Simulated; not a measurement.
# SiNi3: relaxing cell and atoms and single point

Aim: for SiNi3, 2 runs in a chain (relaxing cell and atoms and single point).

The COD entry's cell or inner coordinates are ideal or old and differ from later refinements, so a difference from it is no clean test against experiment.

Computed with an electronic-structure code (DFT PBEsol, scalar-relativistic, plane waves, PAW, unless a step's input says otherwise).

## Step 1: The system as given

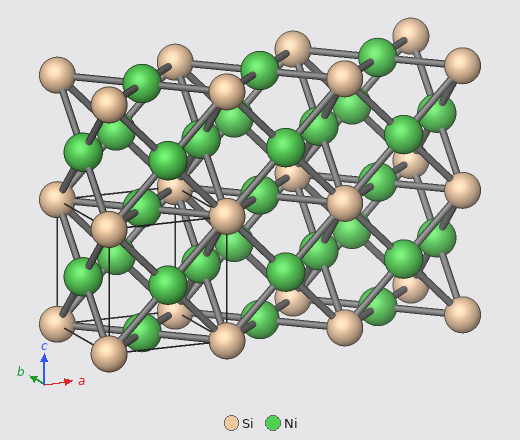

Start, viewed slightly off an axis; silicon light orange, nickel green. 3×1×2 cells are drawn. Atoms on the faces are drawn again on the opposite ones.

Coordinates:

```cif
data_structure
_symmetry_space_group_name_H-M 'Pm-3m'
_symmetry_Int_Tables_number 221
_cell_length_a 3.5420
_cell_length_b 3.5420
_cell_length_c 3.5420
_cell_angle_alpha 90.000
_cell_angle_beta 90.000
_cell_angle_gamma 90.000
_cell_volume 44.44
loop_
_atom_site_label
_atom_site_type_symbol
_atom_site_symmetry_multiplicity
_atom_site_Wyckoff_symbol
_atom_site_fract_x
_atom_site_fract_y
_atom_site_fract_z
_atom_site_occupancy
Si1 Si 1 a 0.00000 0.00000 0.00000 1
Ni1 Ni 3 c 0.00000 0.50000 0.50000 1
```

The structure rests on an entry of the Crystallography Open Database; cell or positions may have been set otherwise for this series.

## Step 2: Relaxing cell and atoms: SiNi3, no spin

The input, input.yaml:

```yaml
crystal:
  lattice:
    - [3.542, 0.0, 0.0]
    - [0.0, 3.542, 0.0]
    - [0.0, 0.0, 3.542]
  atoms:
    - { symbol: Si, position: [0.0, 0.0, 0.0] }
    - { symbol: Ni, position: [0.0, 0.5, 0.5] }
    - { symbol: Ni, position: [0.5, 0.0, 0.5] }
    - { symbol: Ni, position: [0.5, 0.5, 0.0] }
scf:
  occupations: { method: gaussian, width: 0.05 }
output:
  forces: true
  stress: true
  eigenvalues: true
  write_density: true
  write_potential: true
  elf: true
  volumetric_format: npy
kpoints:
  mp_grid: { grid: [10, 10, 10] }
hamiltonian:
  xc: pbesol
relax:
  f_tol: 0.01
  adjacent_minimum: "off"
  cell: { stress_tol: 0.05 }
```

Launch:

```bash
dft run input.yaml --threads 4 --pin off --max-ram 12288MiB --backend cpu --events-out ev --progress --plain --runs-dir out
```

Log:

```text
Warning: RAYON_NUM_THREADS=4 ignored (pool sized by the plan → 4); use --threads N
Engine: dft, x86_64-unknown-linux-gnu
Pseudopotentials: kind: paw
Pseudopotential: Si, paw, valence charge 4, recommended cutoff 420 eV (normal), Si.paw
Pseudopotential: Ni, paw, valence charge 18, recommended cutoff 420 eV (normal), Ni.paw
Functional definition: PBEsol
  exchange = pbesol_x
  correlation = pbesol_c
Crystal: 4 atoms, lattice volume = 44.437 Å³
Basis set: ecut = 420 eV, 895 PW (Γ), exchange–correlation on 48×48×48 points (8 copies of the dense FFT grid, shifted against one another)
Bands: 35, of which v1, the nominal top of the filled ones, is band 29 counted from 1 (28 counted from 0)
Symmetry: 48 space group operations
Space group: Pm-3m (ITA 221), of the structure as read, at distance tolerance 3.5e-5 Å
k-points: 56 of 1000
Non-local potential: Si, projectors of the file, l = 0: 2, l = 1: 2, l = 2: 2
Non-local potential: Ni, projectors of the file, l = 0: 3, l = 1: 2, l = 2: 3, l = 3: 1
PAW form: soft (Blöchl's): semilocal exchange-correlation on the pseudo side does not see the compensation charge
PAW frozen core: Si, regenerated for the run's functional, and the local potential with it (the file was generated under x = pbe(κ = 0.804, μ = 0.2195149727645171), c = pbe(β = 0.06672455060314922))
PAW frozen core: Ni, regenerated for the run's functional, and the local potential with it (the file was generated under x = pbe(κ = 0.804, μ = 0.2195149727645171), c = pbe(β = 0.06672455060314922))
PAW one-centre angular grid: Si, 110 points (default); XC on 64 Gauss nodes
PAW one-centre angular grid: Ni, 590 points (default); XC on 64 Gauss nodes
Initial density: superposition of atomic densities (neutral atoms: chi_scale 0, normalization atom), corrected by the library's trained network
Initial wavefunctions: pseudopotential atomic-orbital guess
Functional: x = pbesol(κ = 0.804, μ = 0.12345679012345678), c = pbesol(β = 0.046)
SCF iter   1: F=—  HF=-18038.410973 eV  |F-HF|=—  |Δ(HF+E_count)|=         —  Δρ=2.00e-2  dr2=9.10e-2  ethr=1.77e-3  ⟨swp⟩=5.4  Hψ=7097  notcnv=0
preconditioner: auto → Kerker (q_TF=auto, 2.852 Å⁻¹)  [metal: Δε(μ)=0.016 eV  Ē_g=7.108 eV  σ=0.050 eV  W_gap=0.18  n_scr=18 (ndim 8)  ℏωp=32.5 eV  f_vac=0.001  D(μ)=2.34/eV (n_scr^D=26)]
SCF iter   2: F=—  HF=-18038.394097 eV  |F-HF|=—  |Δ(HF+E_count)|=   1.69e-2  Δρ=4.56e-3  dr2=6.01e-3  ethr=1.57e-4  ⟨swp⟩=2.2  Hψ=3468  notcnv=0  defer=70
SCF iter   3: F=—  HF=-18038.392689 eV  |F-HF|=—  |Δ(HF+E_count)|=   1.41e-3  Δρ=1.57e-3  dr2=1.23e-3  ethr=1.04e-5  ⟨swp⟩=1.9  Hψ=2346  notcnv=0  defer=70
SCF iter   4: F=—  HF=-18038.392235 eV  |F-HF|=—  |Δ(HF+E_count)|=   4.54e-4  Δρ=5.48e-4  dr2=1.80e-4  ethr=2.12e-6  ⟨swp⟩=2.0  Hψ=2560  notcnv=0  defer=70
SCF iter   5: F=—  HF=-18038.392193 eV  |F-HF|=—  |Δ(HF+E_count)|=   4.16e-5  Δρ=8.42e-5  dr2=5.00e-6  ethr=3.10e-7  ⟨swp⟩=2.0  Hψ=2486  notcnv=0  defer=70
SCF iter   6: F=—  HF=-18038.392179 eV  |F-HF|=—  |Δ(HF+E_count)|=   1.43e-5  Δρ=2.75e-5  dr2=1.78e-7  ethr=8.62e-9  ⟨swp⟩=2.0  Hψ=2978  notcnv=0  defer=70
SCF iter   7: F=-18038.392179 eV  HF=-18038.392179 eV  |F-HF|=9.95e-9  |Δ(HF+E_count)|=   7.88e-9  Δρ=7.91e-6  dr2=2.14e-8  ethr=1.72e-10  ⟨swp⟩=11.4  Hψ=13165  notcnv=0
SCF 1 converged in 7 iterations: F = -18038.392179 eV  dr2 = 2.14e-8
relax step   1: F+E_penalty+E_count = -18038.39217908 eV  Δ(F+E_penalty+E_count) = +0.000e0 eV  max|allowed force component| = 4.986e-29 eV/Å  Δτ_max = 0.0000 Å  P = -14.185 GPa  Ω = 44.437 Å³  (7 SCF iters, dr2 threshold 1.00e-7 eV, accepted)
Crystal: 4 atoms, lattice volume = 42.725 Å³
Basis set: ecut = 420 eV, 847 PW (Γ), exchange–correlation on 48×48×48 points (8 copies of the dense FFT grid, shifted against one another)
Initial density: handed on by an earlier stage of this run
Initial wavefunctions: those handed on with the density
iter 1 solved again at ethr=2.12e-5 eV; its pass at ethr=3.10e-3 eV (dr2=1.23e-2 eV) is discarded
SCF iter   1: F=—  HF=-18038.508479 eV  |F-HF|=—  |Δ(HF+E_count)|=         —  Δρ=7.08e-3  dr2=1.27e-2  ethr=2.12e-5  ⟨swp⟩=1.1  Hψ=9025  notcnv=0
preconditioner: auto → Kerker (q_TF=auto, 2.871 Å⁻¹)  [metal: Δε(μ)=0.018 eV  Ē_g=7.392 eV  σ=0.050 eV  W_gap=0.20  n_scr=18 (ndim 8)  ℏωp=33.1 eV  f_vac=0.001  D(μ)=2.24/eV (n_scr^D=18)]
SCF iter   2: F=—  HF=-18038.506605 eV  |F-HF|=—  |Δ(HF+E_count)|=   1.87e-3  Δρ=2.04e-3  dr2=1.23e-3  ethr=2.12e-5  ⟨swp⟩=2.4  Hψ=2817  notcnv=0
SCF iter   3: F=—  HF=-18038.506242 eV  |F-HF|=—  |Δ(HF+E_count)|=   3.62e-4  Δρ=5.91e-4  dr2=1.23e-4  ethr=2.12e-6  ⟨swp⟩=1.3  Hψ=2179  notcnv=0
SCF iter   4: F=—  HF=-18038.506213 eV  |F-HF|=—  |Δ(HF+E_count)|=   2.91e-5  Δρ=2.47e-4  dr2=2.38e-5  ethr=2.12e-7  ⟨swp⟩=2.1  Hψ=2932  notcnv=0
SCF iter   5: F=—  HF=-18038.506212 eV  |F-HF|=—  |Δ(HF+E_count)|=   1.32e-6  Δρ=5.05e-5  dr2=1.88e-6  ethr=4.10e-8  ⟨swp⟩=2.1  Hψ=2385  notcnv=0
SCF iter   6: F=-18038.506211 eV  HF=-18038.506211 eV  |F-HF|=9.96e-8  |Δ(HF+E_count)|=   7.30e-7  Δρ=1.27e-5  dr2=8.40e-8  ethr=6.90e-10  ⟨swp⟩=9.3  Hψ=16100  notcnv=0
SCF 2 converged in 6 iterations: F = -18038.506211 eV  dr2 = 8.40e-8
  Residual-converged pass: ⟨swp⟩=1.0  Hψ=2185  notcnv=0  max |occ|·‖R‖ = 7.0e-9 eV (tolerance 1.0e-8 eV)  dr2=8.40e-8  dr2_onsite=3.46e-8  max |Δocc| = 5.2e-11
relax step   2: F+E_penalty+E_count = -18038.50621110 eV  Δ(F+E_penalty+E_count) = -1.140e-1 eV  max|allowed force component| = 1.586e-29 eV/Å  Δτ_max = 0.0000 Å  P = -6.776 GPa  Ω = 42.725 Å³  energy of the carried Pulay correction = +5.002e-4 eV  (6 SCF iters, dr2 threshold 4.00e-7 eV, accepted)
Crystal: 4 atoms, lattice volume = 41.272 Å³
Basis set: ecut = 420 eV, 799 PW (Γ), exchange–correlation on 48×48×48 points (8 copies of the dense FFT grid, shifted against one another)
iter 1 solved again at ethr=1.69e-5 eV; its pass at ethr=3.10e-3 eV (dr2=9.78e-3 eV) is discarded
SCF iter   1: F=—  HF=-18038.535645 eV  |F-HF|=—  |Δ(HF+E_count)|=         —  Δρ=6.38e-3  dr2=1.00e-2  ethr=1.69e-5  ⟨swp⟩=1.3  Hψ=9185  notcnv=0
preconditioner: auto → Kerker (q_TF=auto, 2.887 Å⁻¹)  [metal: Δε(μ)=0.019 eV  Ē_g=7.646 eV  σ=0.050 eV  W_gap=0.21  n_scr=18 (ndim 8)  ℏωp=33.7 eV  f_vac=0.001  D(μ)=2.15/eV (n_scr^D=18)]
SCF iter   2: F=—  HF=-18038.534139 eV  |F-HF|=—  |Δ(HF+E_count)|=   1.51e-3  Δρ=1.85e-3  dr2=9.79e-4  ethr=1.69e-5  ⟨swp⟩=2.5  Hψ=2819  notcnv=0
SCF iter   3: F=—  HF=-18038.533850 eV  |F-HF|=—  |Δ(HF+E_count)|=   2.89e-4  Δρ=5.29e-4  dr2=9.03e-5  ethr=1.69e-6  ⟨swp⟩=1.5  Hψ=2511  notcnv=0
SCF iter   4: F=—  HF=-18038.533828 eV  |F-HF|=—  |Δ(HF+E_count)|=   2.16e-5  Δρ=2.20e-4  dr2=1.60e-5  ethr=1.56e-7  ⟨swp⟩=2.1  Hψ=2960  notcnv=0
SCF iter   5: F=—  HF=-18038.533829 eV  |F-HF|=—  |Δ(HF+E_count)|=   2.97e-7  Δρ=4.65e-5  dr2=1.33e-6  ethr=2.75e-8  ⟨swp⟩=2.0  Hψ=2338  notcnv=0
SCF iter   6: F=-18038.533828 eV  HF=-18038.533828 eV  |F-HF|=8.21e-8  |Δ(HF+E_count)|=   4.99e-7  Δρ=1.18e-5  dr2=7.39e-8  ethr=6.90e-10  ⟨swp⟩=9.3  Hψ=15409  notcnv=0
SCF 3 converged in 6 iterations: F = -18038.533828 eV  dr2 = 7.39e-8
  Residual-converged pass: ⟨swp⟩=1.0  Hψ=2186  notcnv=0  max |occ|·‖R‖ = 7.0e-9 eV (tolerance 1.0e-8 eV)  dr2=7.39e-8  dr2_onsite=2.46e-8  max |Δocc| = 1.5e-11
relax step   3: F+E_penalty+E_count = -18038.53382808 eV  Δ(F+E_penalty+E_count) = -2.762e-2 eV  max|allowed force component| = 1.859e-29 eV/Å  Δτ_max = 0.0000 Å  P = +1.049 GPa  Ω = 41.272 Å³  energy of the carried Pulay correction = +9.407e-4 eV  (6 SCF iters, dr2 threshold 4.00e-7 eV, accepted)
[... 12 lines left out ...]
relax step   4: F+E_penalty+E_count = -18038.53434982 eV  Δ(F+E_penalty+E_count) = -5.217e-4 eV  max|allowed force component| = 7.810e-29 eV/Å  Δτ_max = 0.0000 Å  P = -0.061 GPa  Ω = 41.461 Å³  energy of the carried Pulay correction = +8.825e-4 eV  (6 SCF iters, dr2 threshold 4.00e-7 eV, accepted)
[... 12 lines left out ...]
relax step   5: F+E_penalty+E_count = -18038.53435499 eV  Δ(F+E_penalty+E_count) = -5.169e-6 eV  max|allowed force component| = 5.561e-29 eV/Å  Δτ_max = 0.0000 Å  P = -0.000 GPa  Ω = 41.450 Å³  energy of the carried Pulay correction = +8.857e-4 eV  (6 SCF iters, accepted)
Initial wavefunctions: pseudopotential atomic-orbital guess (no wavefunctions were taken with the density)
iter 1 solved again at ethr=2.42e-7 eV; its pass at ethr=3.10e-3 eV (dr2=1.40e-4 eV) is discarded
SCF iter   1: F=—  HF=-18038.533368 eV  |F-HF|=—  |Δ(HF+E_count)|=         —  Δρ=9.62e-5  dr2=4.42e-7  ethr=2.42e-7  ⟨swp⟩=3.0  Hψ=12470  notcnv=0
SCF iter   2: F=—  HF=-18038.533356 eV  |F-HF|=—  |Δ(HF+E_count)|=   1.18e-5  Δρ=7.38e-5  dr2=1.18e-6  ethr=7.62e-10  ⟨swp⟩=2.0  Hψ=3596  notcnv=0
SCF iter   3: F=—  HF=-18038.533356 eV  |F-HF|=—  |Δ(HF+E_count)|=   2.17e-7  Δρ=2.47e-5  dr2=1.29e-7  ethr=7.62e-10  ⟨swp⟩=2.4  Hψ=2728  notcnv=0
SCF iter   4: F=—  HF=-18038.533356 eV  |F-HF|=—  |Δ(HF+E_count)|=   1.03e-8  Δρ=3.53e-6  dr2=1.02e-9  ethr=2.23e-10  ⟨swp⟩=2.0  Hψ=2785  notcnv=0
SCF iter   5: F=—  HF=-18038.533356 eV  |F-HF|=—  |Δ(HF+E_count)|=   3.77e-9  Δρ=8.39e-7  dr2=1.14e-10  ethr=1.75e-12  ⟨swp⟩=2.0  Hψ=3596  notcnv=0
SCF iter   6: F=-18038.533356 eV  HF=-18038.533356 eV  |F-HF|=3.64e-12  |Δ(HF+E_count)|=  2.91e-11  Δρ=1.48e-7  dr2=9.60e-12  ethr=1.00e-12  ⟨swp⟩=5.2  Hψ=8829  notcnv=0
SCF 6 converged in 6 iterations: F = -18038.533356 eV  dr2 = 9.60e-12
relax step   6: F+E_penalty+E_count = -18038.53335602 eV  Δ(F+E_penalty+E_count) = +9.990e-4 eV  max|allowed force component| = 9.940e-29 eV/Å  Δτ_max = 0.0000 Å  P = +0.019 GPa  Ω = 41.450 Å³  stress off target by 1.92e-2 GPa  SCF on the basis re-selected at this cell (its energy is not comparable with the rows above)  (6 SCF iters)
basis re-selected at this cell: Δ(F+E_penalty+E_count) = +9.990e-4 eV, ΔP = +0.020 GPa vs the last step (what re-selecting the basis moved, of the pressure what is left beyond the Pulay correction that the steps carried, after the strain that the cell walked since its last selection, with what the two solves' SCF thresholds leave and, on support functions, any second-order correction that the steps lacked; it is no measure of the basis error at this ecutwfc). This SCF's stress stands 1.92e-2 GPa from its target on what of the cell is left free (relax.cell.stress_tol is 5.00e-2 GPa) and its largest allowed force component is 9.94e-29 eV/Å (relax.f_tol is 1.00e-2 eV/Å): within both
SCF converged after 6 iterations
Free energy (F): -18038.533356 eV
Harris-Foulkes:  -18038.533356 eV  (|F-HF|=3.64e-12)
Internal energy: -18038.530645 eV  (E = F + TS)
E sigma→0 (E₀):  -18038.532000 eV
Entropy (-TS):   -0.002711 eV (-0.678 meV/atom)
Fermi energy:    18.190641 eV
--- Per-component energies (eV) ---
  E_band       = -805.506965
  E_kinetic    = 900.204461
  E_local      = -11444.618045  (includes V_loc(G=0)·N_el)
  E_nonlocal   = 1933.467484
  E_hartree    = 4880.713679
  E_xc         = -313.465255
  E_vxc        = -381.956238  (∫ρ·V_xc dr)
  E_paw        = -5284.187585  (= ΣΔE_a)
  E_vpaw       = -1574.033086  (= ΣTr[D̂ρ^β])
  E_aug_tail   = 0.001460  (compensation charges beyond the density's cutoff)
  E_ewald      = -8711.270270
  E_core_change = 0.623427  (= ΣΔE_core)
  E_smearing   = -0.002711  (= −TS)
  E_closure    = -0.000000  (closes the sum)
  Σ components = -18038.533356   (vs F -18038.533356, Δ=0.00e0)
--- Forces (eV/Å), atoms counted from 1 ---
  atom   1  Si     0.00000000     0.00000000    -0.00000000
  atom   2  Ni    -0.00000000     0.00000000     0.00000000
  atom   3  Ni    -0.00000000    -0.00000000    -0.00000000
  atom   4  Ni     0.00000000     0.00000000     0.00000000
  max |Σ_I F_I| component: 1.41e-28 eV/Å
--- Stress (GPa, compression-positive) ---
        0.019233       0.000000       0.000000
        0.000000       0.019233       0.000000
        0.000000       0.000000       0.019233
  P = ⅓ Tr σ = 0.0192 GPa (0.192 kbar)
--- Band table (eV; the first three rows and the last of 56) ---
  k-point 0: bands = ["-84.7439", "-84.7005", "-84.7005", "-45.3720", "-45.3720", "-45.3720", "-45.3034", "-45.3034", "-45.3034", "-45.1268", "-45.1268", "-45.1268", "5.9161", "13.0222", "13.8745", "13.8745", "14.4256", "14.4256", "14.4256", "16.5697", "16.5697", "16.5697", "17.2333", "17.2333", "17.2333", "17.5752", "17.5752", "17.9249", "18.2579", "18.2579", "18.2579", "23.3911", "24.6988", "24.6988", "28.9846"]
  k-point 1: bands = ["-84.7430", "-84.7015", "-84.7005", "-45.3698", "-45.3698", "-45.3690", "-45.3041", "-45.3041", "-45.3036", "-45.1304", "-45.1284", "-45.1284", "6.0376", "13.0462", "13.7082", "13.9623", "14.4177", "14.4177", "14.4618", "16.3283", "16.3283", "16.5295", "16.8831", "17.3530", "17.3530", "17.5774", "17.5798", "17.8726", "18.2581", "18.4850", "18.4850", "23.6300", "24.6676", "25.0915", "28.5885"]
  k-point 2: bands = ["-84.7403", "-84.7041", "-84.7005", "-45.3637", "-45.3637", "-45.3607", "-45.3063", "-45.3063", "-45.3042", "-45.1400", "-45.1324", "-45.1324", "6.3953", "12.7554", "13.5121", "14.2114", "14.3858", "14.3858", "14.5638", "16.0241", "16.0241", "16.4078", "16.4167", "17.3074", "17.3074", "17.4455", "17.5706", "17.7292", "18.2584", "19.1749", "19.1749", "23.7867", "24.5778", "26.2283", "27.3538"]
  k-point 55: bands = ["-84.7148", "-84.7148", "-84.7148", "-45.3980", "-45.3980", "-45.3980", "-45.3242", "-45.2406", "-45.2406", "-45.2406", "-45.0915", "-45.0915", "9.8405", "13.6634", "13.6634", "13.6634", "14.2892", "14.2892", "14.2892", "15.8622", "15.8622", "15.8622", "16.6852", "16.6852", "16.6852", "16.9042", "16.9042", "17.6075", "18.0094", "18.0094", "18.0094", "19.6265", "22.3632", "22.3632", "22.3632"]
--- Relaxed structure (5 steps of the walk, 5 accepted, 1 SCFs on fresh bases) ---
  F+E_penalty+E_count = -18038.53335602 eV   max|allowed force component| = 9.940e-29 eV/Å   (the final SCF, on the basis selected at the relaxed cell)
  cell:  # Å, volume = 41.4505 Å³
    - [3.4608006080342637, -1.7353431269739156e-34, -2.246918268451775e-34]
    - [1.3140459516392075e-34, 3.4608006080342637, 0.0]
    - [-2.246918268451775e-34, 0.0, 3.4608006080342637]
  atoms:
    - { symbol: Si, position: [5.663966757321565e-37, 2.831983378679436e-37, -1.274392520372504e-36] }
    - { symbol: Ni, position: [-1.699190027142257e-36, 0.5000000000000001, 0.5000000000000001] }
    - { symbol: Ni, position: [0.5000000000000001, -2.831983378547514e-37, 0.5000000000000001] }
    - { symbol: Ni, position: [0.5000000000000001, 0.5000000000000001, -1.84078919609442e-36] }
```

Wall time 9.4 s (4 threads of AMD EPYC 7R43 (Zen 3), shared host); peak memory 0.44 GiB.

Step by step:

```csv
step,E - E(step 1) (eV/cell),largest force component (eV/Å),pressure (GPa),volume (Å³)
1,0.0000,0.0000,-14.18,44.44
2,-0.1140,0.0000,-6.78,42.73
3,-0.1416,0.0000,1.05,41.27
4,-0.1422,0.0000,-0.06,41.46
5,-0.1422,0.0000,0.00,41.45
6,-0.1412,0.0000,0.02,41.45
```

Step 1 is the start. Step 6 repeats the geometry before it on a plane-wave basis chosen anew for that cell, so its energy need not be comparable with the rows above.

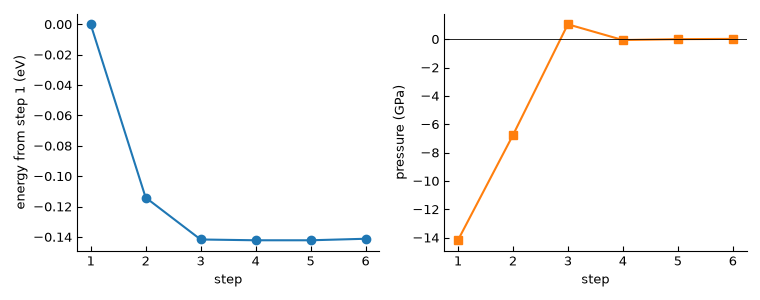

Energy and pressure along the relaxation.

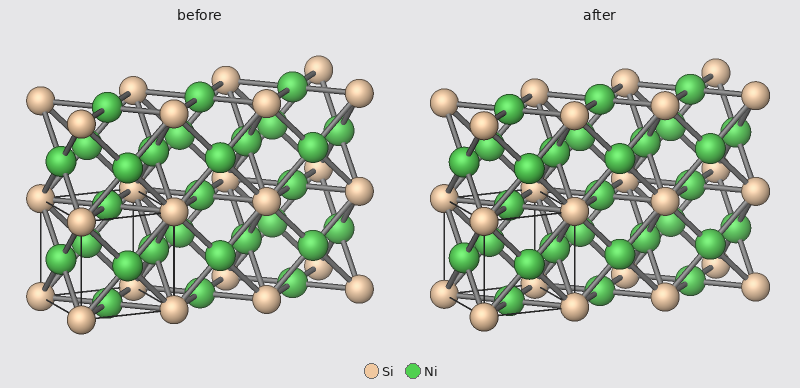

Before and after, at one scale.

|  | before | after | change |
| --- | --- | --- | --- |
| a (Å) | 3.542 | 3.461 | -2.3 % |
| b (Å) | 3.542 | 3.461 | -2.3 % |
| c (Å) | 3.542 | 3.461 | -2.3 % |
| volume (Å³/atom) | 11.11 | 10.36 | -6.7 % |
| shortest distance (Å) | 2.505 | 2.447 | -2.3 % |
| space group (0.01 Å) | Pm-3m | Pm-3m | same |

Forces and stress were held to the start's 48 operations: a distortion of lower symmetry was not tested.

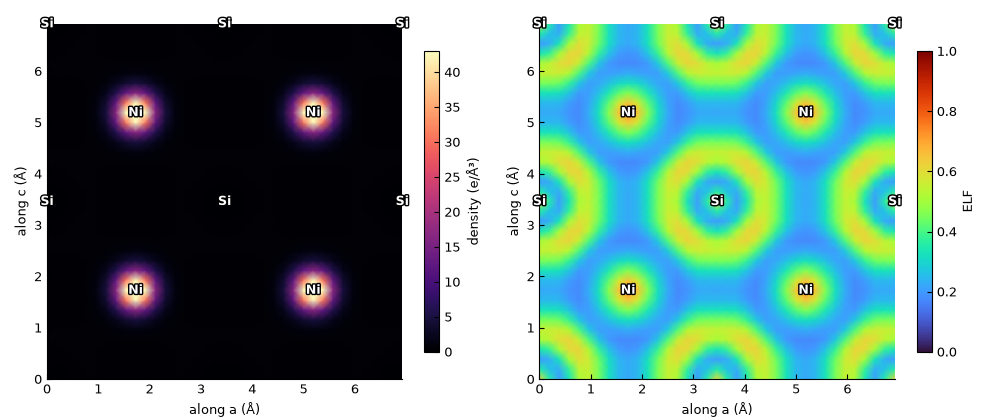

Density (left) and ELF (right) in a lattice plane of the grid's cell (edges 3.46 and 3.46 Å, at 0.000 of the third edge), which holds Si and Ni. Only atoms in the plane are labelled; the density scale stops at 43.00 e/Å³. Both are smooth fields of the valence electrons: close to the nuclei they are not physical.

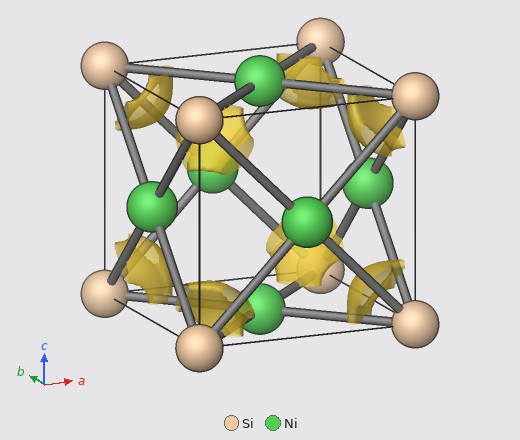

Surface of ELF = 0.59, drawn in one cell.

The highest ELF values outside the cores: 0.65 on the Si–Ni line, 0.9 Å from Si.

[end of part 1 of 2]
